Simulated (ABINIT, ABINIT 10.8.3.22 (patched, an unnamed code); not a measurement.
# A GW run on K2S (Fm-3m) in ABINIT, with inputs changed

Aim: change inputs of a GW run on K2S (Fm-3m) and see what moves.

Program: ABINIT 10.8.3.22 (patched build). Level of theory: PBE and many-body steps on it, plane waves. Results are calculated unless marked as measured.

## 1. The starting structure

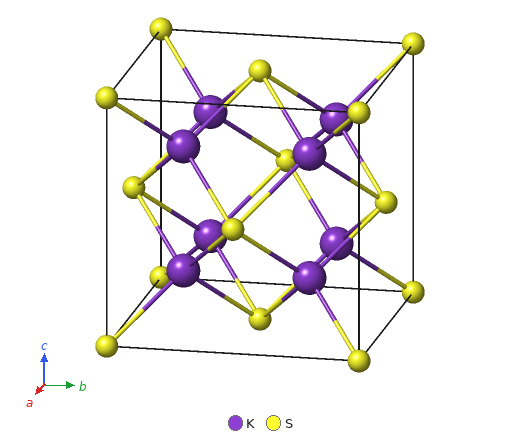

The cell as given, slightly off an axis (potassium purple, sulfur yellow). This picture shows the conventional cell, with its axes. Some periodic images of atoms are drawn too.

The cell and positions come from the Crystallography Open Database and are kept as given unless a step says otherwise.

## 2. Screening, 2×2×2 mesh, 78 bands, screening to 114.3 eV

This step: ABINIT 10.8.3.22 (patched build); RPA screening on PBE, plane waves, norm-conserving pseudopotentials.

The RPA dielectric matrix is built and inverted for each q.

The input, run.abi:

```
acell 3*1.0 Angstrom
rprim 
  -0.000000000000 3.695500000000 3.695500000000
  3.695500000000 -0.000000000000 3.695500000000
  3.695500000000 3.695500000000 -0.000000000000
ntypat 2
znucl 19 16
natom 3
typat 1 1 2
xred 
  0.250000000000 0.250000000000 0.250000000000
  0.750000000000 0.750000000000 0.750000000000
  0.000000000000 0.000000000000 0.000000000000
pp_dirpath "pseudos"
pseudos "K.upf, S.upf"
ecut 33
ngkpt 2 2 2
nshiftk 1
shiftk 0 0 0
kptopt 1
chksymbreak 0
istwfk *1
occopt 1
irdwfk 1
optdriver 3
nband 78
ecuteps 4.2
inclvkb 2
awtr 1
symchi 1
indata_prefix "in"
outdata_prefix "out"
tmpdata_prefix "tmp"
```

Run with:

```console
$ abinit run.abi > log
```

The program printed:

```text
.Version 10.8.3.22 of ABINIT. v10.8.2 released Aug 2026.

 Symmetries : space group Fm -3 m (#225); Bravais cF (face-center cubic)
[... echo of the input left out ...]
== DATASET  1 ==================================================================
-   mpi_nproc: 1, omp_nthreads: -1 (-1 if OMP is not activated)

--- !DatasetInfo
iteration_state: {dtset: 1, }
dimensions: {natom: 3, nkpt: 3, mband: 78, nsppol: 1, nspinor: 1, nspden: 1, mpw: 6218, }
cutoff_energies: {ecut:  33.0, pawecutdg:  -1.0, }
electrons: {nelect:   2.40000000E+01, charge:   0.00000000E+00, occopt:   1.00000000E+00, tsmear:   1.00000000E-02, }

 SCREENING: Calculation of the susceptibility and dielectric matrices

 Based on a program developped by R.W. Godby, V. Olevano, G. Onida, and L. Reining.
 Incorporated in ABINIT by V. Olevano, G.-M. Rignanese, and M. Torrent.
.Using double precision arithmetic ; gwpc =  8

[... cell and pseudopotentials left out ...]
--------------------------------------------------------------------------------

 ==== K-mesh for the wavefunctions ====
 Number of points in the irreducible wedge :     3
[... list of points left out ...]
 Together with 48 symmetry operations and time-reversal symmetry
 yields     8 points in the full Brillouin Zone.

 ==== Q-mesh for the screening function ====
 Number of points in the irreducible wedge :     3
[... list of points left out ...]
 Together with 48 symmetry operations and time-reversal symmetry
 yields     8 points in the full Brillouin Zone.

 setmesh: FFT mesh size selected  =    36x   36x   36
          total number of points  =        46656

 vcoul_init : cutoff-mode = AUXILIARY_FUNCTION
 q-points for optical limit:   1
     1)      0.000010    0.000020    0.000030

- screening: taking advantage of time-reversal symmetry
- Maximum band index for partially occupied states nbvw = 12
- Remaining bands to be divided among processors   nbcw = 66
- Number of bands treated by each node ~66

 Number of electrons calculated from density =   24.0000; Expected =   24.0000
 average of density, n =  0.035234
 r_s =    1.8923
 omega_plasma =   18.1067 [eV]

 calculating chi0 at frequencies [eV] :
  1    0.000000E+00    0.000000E+00
  2    0.000000E+00    1.810665E+01

--------------------------------------------------------------------------------
  q-point number  1        q = ( 0.000000, 0.000000, 0.000000) [r.l.u.]
--------------------------------------------------------------------------------
[... chi0 elements left out ...]
 For q-point:  0.000010 0.000020 0.000030
  dielectric constant =   3.4050
  dielectric constant without local fields =   4.1721

  Average fulfillment of the sum rule on Im[epsilon] for q-point    1 :     57.35  [%]
[... wings left out ...]
  q-point number  2        q = ( 0.500000, 0.000000, 0.000000) [r.l.u.]
--------------------------------------------------------------------------------
[... chi0 elements left out ...]
  Average fulfillment of the sum rule on Im[epsilon] for q-point    2 :     64.40  [%]

 [... 1 further q-points ...]
```

Elapsed: 12 s, on 1 MPI rank of Arm Neoverse V2, shared host; peak memory 0.29 GiB.

Numbers from this step:

| Item | Value |
| --- | --- |
| ε∞ with local fields, on this mesh, along the program's q direction | 3.405 |
| the same without local fields | 4.172 |
| plasma frequency | 18.11 eV |
| plane waves in the screening matrix | 283 |

Local fields lower ε∞ by 18 %. On a Γ-centred mesh this coarse the value itself is usually too large, while a short band sum pulls it down.

## 3. Base

The self-energy is evaluated for the states that the input lists, and the levels follow from it, in one-shot runs by the linearised quasiparticle equation.

This step: G0W0 on PBE, plane waves, norm-conserving pseudopotentials.

run.abi, as its differences from that of step 2:

```diff
@@ -24,8 +24,17 @@
 irdwfk 1
-optdriver 3
+optdriver 4
 nband 78
+gwcalctyp 0
+ecutsigx 33
+symsigma 1
+nkptgw 2
+kptgw 
+  0.5000000000 0.5000000000 0.0000000000
+  0.0000000000 0.0000000000 0.0000000000
+bdgw 
+  11 14
+  10 15
 ecuteps 4.2
-inclvkb 2
-awtr 1
-symchi 1
+irdscr 1
+ppmodel 1
 indata_prefix "in"
```

Run with:

```console
$ abinit run.abi > log
```

The program printed:

```text
.Version 10.8.3.22 of ABINIT. v10.8.2 released Aug 2026.

 Symmetries : space group Fm -3 m (#225); Bravais cF (face-center cubic)
[... echo of the input left out ...]
== DATASET  1 ==================================================================
-   mpi_nproc: 1, omp_nthreads: -1 (-1 if OMP is not activated)

--- !DatasetInfo
iteration_state: {dtset: 1, }
dimensions: {natom: 3, nkpt: 3, mband: 78, nsppol: 1, nspinor: 1, nspden: 1, mpw: 6218, }
cutoff_energies: {ecut:  33.0, pawecutdg:  -1.0, }
electrons: {nelect:   2.40000000E+01, charge:   0.00000000E+00, occopt:   1.00000000E+00, tsmear:   1.00000000E-02, }

 SIGMA: Calculation of the GW corrections

 Based on a program developped by R.W. Godby, V. Olevano, G. Onida, and L. Reining.
 Incorporated in ABINIT by V. Olevano, G.-M. Rignanese, and M. Torrent.
.Using double precision arithmetic ; gwpc =  8

[... cell and pseudopotentials left out ...]
--------------------------------------------------------------------------------

 ==== K-mesh for the wavefunctions ====
 Number of points in the irreducible wedge :     3
[... list of points left out ...]
 Together with 48 symmetry operations and time-reversal symmetry
 yields     8 points in the full Brillouin Zone.

 ==== Q-mesh for screening function ====
 Number of points in the irreducible wedge :     3
[... list of points left out ...]
 Together with 48 symmetry operations and time-reversal symmetry
 yields     8 points in the full Brillouin Zone.

 vcoul_init : cutoff-mode = AUXILIARY_FUNCTION
 q-points for optical limit:   1
     1)      0.000010    0.000020    0.000030
 setmesh: FFT mesh size selected  =    54x   54x   54
          total number of points  =       157464

 Number of electrons calculated from density =   24.0000; Expected =   24.0000
 average of density, n =  0.035234
 r_s =    1.8923
 omega_plasma =   18.1067 [eV]

 === KS Band Gaps ===
  >>>> For spin  1
   Minimum direct gap =   2.5968 [eV], located at k-point      :   0.0000  0.0000  0.0000
   Fundamental gap    =   2.3953 [eV], Top of valence bands at :   0.5000  0.5000  0.0000
                                       Bottom of conduction at :   0.0000  0.0000  0.0000
 SIGMA fundamental parameters:
 PLASMON POLE MODEL  1
 number of plane-waves for SigmaX                 6183
 number of plane-waves for SigmaC and W            283
 number of plane-waves for wavefunctions          6183
 number of bands                                    78
 number of independent spin polarizations            1
 number of spinorial components                      1
 number of k-points in IBZ                           3
 number of q-points in IBZ                           3
 number of symmetry operations                      48
 number of k-points in BZ                            8
 number of q-points in BZ                            8
 number of frequencies for dSigma/dE                 9
 frequency step for dSigma/dE [eV]                0.25
 number of omega for Sigma on real axis              0
 max omega for Sigma on real axis  [eV]           0.00
 zcut for avoiding poles [eV]                     0.10

 EPSILON^-1 parameters (SCR file):
 dimension of the eps^-1 matrix on file            283
 dimension of the eps^-1 matrix used               283
 number of plane-waves for wavefunctions          6183
 number of bands                                    78
 number of q-points in IBZ                           3
 number of frequencies                               2
 number of real frequencies                          1
 number of imag frequencies                          1

 matrix elements of self-energy operator (all in [eV])

 Perturbative Calculation

--- !SelfEnergy_ee
iteration_state: {dtset: 1, }
kpoint     : [   0.500,    0.500,    0.000, ]
spin       : 1
KS_gap     :    3.516
QP_gap     :    4.869
Delta_QP_KS:    1.353
data: !SigmaeeData |
     Band     E0 <VxcDFT>   SigX SigC(E0)      Z dSigC/dE  Sig(E)    E-E0       E
       11   1.680 -12.042 -15.038   1.995   0.786  -0.271 -12.829  -0.787   0.893
       12   1.680 -12.042 -15.038   1.995   0.786  -0.271 -12.829  -0.787   0.893
       13   5.196  -5.893  -2.507  -2.716   0.846  -0.182  -5.327   0.567   5.763
       14   6.983  -8.456  -3.827  -2.925   0.837  -0.195  -7.030   1.426   8.408

--- !SelfEnergy_ee
iteration_state: {dtset: 1, }
kpoint     : [   0.000,    0.000,    0.000, ]
spin       : 1
KS_gap     :    2.597
QP_gap     :    3.940
Delta_QP_KS:    1.343
data: !SigmaeeData |
     Band     E0 <VxcDFT>   SigX SigC(E0)      Z dSigC/dE  Sig(E)    E-E0       E
       10   1.479 -11.640 -14.598   1.975   0.787  -0.270 -12.414  -0.774   0.705
       11   1.479 -11.640 -14.598   1.975   0.787  -0.270 -12.414  -0.774   0.705
       12   1.479 -11.640 -14.598   1.975   0.787  -0.270 -12.414  -0.774   0.705
       13   4.075  -6.259  -2.801  -2.782   0.842  -0.187  -5.690   0.569   4.645
       14   7.147  -8.988  -4.067  -2.881   0.836  -0.196  -7.282   1.705   8.853
       15   7.147  -8.988  -4.067  -2.881   0.836  -0.196  -7.282   1.705   8.853

== END DATASET(S) ==============================================================
================================================================================

 -outvars: echo values of variables after computation  --------
           etotal      0.0000000000E+00
            nband          78
             nkpt           3
          spgroup         225
 [... the other variables as echoed above ...]

 Calculation completed.
```

Wall time 11 s (1 MPI rank); peak memory 0.31 GiB.

This step gave:

```
G0W0 gap on the points computed              : 3.752 eV
starting gap on the mesh                     : 2.395 eV
k of the valence top                         : 0.5, 0.5, 0
k of the conduction bottom                   : 0, 0, 0
Z at the valence top                         : 0.786
Z at the conduction bottom                   : 0.842
least direct G0W0 gap on the computed points : 3.940 eV
```

The gap on the mesh goes from 2.40 eV to 3.75 eV, a correction of +1.36 eV.

## 4. A keyword of another program

run.abi, as its differences from that of step 3:

```diff
@@ -39,2 +39,3 @@
 ppmodel 1
+ENCUTGW 100
 indata_prefix "in"
```

Run with:

```console
$ abinit run.abi > log
```

The program printed:

```text
.Version 10.8.3.22 of ABINIT. v10.8.2 released Aug 2026.

 Symmetries : space group Fm -3 m (#225); Bravais cF (face-center cubic)
================================================================================
 Values of the parameters that define the memory need of the present run
     intxc =       0    ionmov =       0      iscf =       7    lmnmax =       6
     lnmax =       6     mgfft =      54  mpssoang =       3    mqgrid =    3001
     natom =       3  nloc_mem =       1    nspden =       1   nspinor =       1
    nsppol =       1      nsym =      48    n1xccc =    2501    ntypat =       2
    occopt =       1   xclevel =       2
-    mband =          78        mffmem =           1         mkmem =           3
       mpw =        6218          nfft =      157464          nkpt =           3
================================================================================
  Rough estimation (10% accuracy) of disk space for files :
================================================================================

--------------------------------------------------------------------------------
------------- Echo of variables that govern the present computation ------------
--------------------------------------------------------------------------------
 -outvars: echo values of preprocessed input variables --------
            acell      1.8897261259E+00  1.8897261259E+00  1.8897261259E+00 Bohr

             bdgw          11      14      10      15
      chksymbreak           0
             ecut      3.30000000E+01 Hartree
          ecuteps      4.20000000E+00 Hartree
         ecutsigx      3.30000000E+01 Hartree
          ecutwfn      3.30000000E+01 Hartree
-          fftalg         112
           irdscr           1
           irdwfk           1

[...]
kptrlen      1.97522725E+01
P           mkmem           3
            natom           3
            nband          78
            ngfft          54      54      54
             nkpt           3
           nkptgw           2
           npweps         283
          npwsigx        6183
           npwwfn        6183
             nsym          48
           ntypat           2
              occ      2.000000  2.000000  2.000000  2.000000  2.000000  2.000000
                       2.000000  2.000000  2.000000  2.000000  2.000000  2.000000
                       0.000000  0.000000  0.000000  0.000000  0.000000  0.000000
                       0.000000  0.000000  0.000000  0.000000  0.000000  0.000000
[...]
0.000000  0.000000  0.000000  0.000000  0.000000  0.000000
                       0.000000  0.000000  0.000000  0.000000  0.000000  0.000000
        optdriver           4
            rprim     -0.0000000000E+00  3.6955000000E+00  3.6955000000E+00
                       3.6955000000E+00 -0.0000000000E+00  3.6955000000E+00
                       3.6955000000E+00  3.6955000000E+00 -0.0000000000E+00
          spgroup         225

             xred      2.5000000000E-01  2.5000000000E-01  2.5000000000E-01
                       7.5000000000E-01  7.5000000000E-01  7.5000000000E-01
                       0.0000000000E+00  0.0000000000E+00  0.0000000000E+00
            znucl       19.00000   16.00000

================================================================================

 chkinp: Checking input parameters for consistency.

--- !ERROR
message: |
    Found token: `ENCUTGW` in the input file.
    This name is not one of the registered input variable names (see
    Action: check your input file. Perhaps you mistyped the input variable,
    or specified "img", although this was not permitted for this input variable.

--- from the log ---
Found token: `ENCUTGW` in the input file.
    This name is not one of the registered input variable names (see
    Action: check your input file. Perhaps you mistyped the input variable,
    or specified "img", although this was not permitted for this input variable.
```

Run time: 0.19 s. Hardware: 1 MPI rank; peak memory 0.05 GiB.

The run stopped with an error after 0.19 s.

The program's words: Found token: `ENCUTGW` in the input file. This name is not one of the registered input variable names (see Action: check your input file. Perhaps you mistyped the input variable, or specified "img", although this was not permitted for this input variable.

The fault put into this input: a keyword of another program.

## 5. The runs together

Times are wall times on 1 MPI rank of Arm Neoverse V2, shared host, good to a factor of about two. A run's time includes the screening step that it read.

| run | mesh | bands | screening cutoff (eV) | DFT gap (eV) | gap on the mesh (eV) | direct (eV) | ε∞ used | time |
| --- | --- | --- | --- | --- | --- | --- | --- | --- |
| base | 2×2×2 | 78 | 114.3 | 2.395 | 3.752 | 3.940 | 3.40 | 23 s |

## 6. Outcome

```json
{
 "base": "3.752 eV",
 "known limits": "not at the basis limit; coarse k mesh"
}
```

In words: Bands and cutoff are finite, so the gap is not at the basis limit. The miss can reach some tenths of an eV and take either sign; the mesh is an error of its own. In the G0W0 run levels were corrected at 2 k points alone, so a gap called «on the mesh» is the least over those, and an edge elsewhere would be missed. The 2×2×2 mesh is coarse for this cell, which bears on the long-range parts of exchange and screening.

[Paths, hosts, dates, memory and timing lines, banners, echoed tables and standing remarks are left out of the program output.]

[Logs are printed without paths, hosts, clocks, repeated set-up lines and the standing remarks that a program may print on its own settings, such as how far it seeks lower states.]

[Runs of the session that timed out or met a known fault of the program may be left out.]

[Hosts, paths, dates, database ids (printed as entryN), source tags and the programs' standing remarks are cut or masked in the printed files.]

[G0W0 gaps are taken among the corrected bands and points alone; a level outside them can change the order at an edge.]

[Where the unnamed code stands beside ABINIT at settings called matched, ABINIT's density can come from a denser mesh and the files from another edition; pairs whose starting gaps differed by over 0.03 eV were left out, so agreement reads better than it is.]
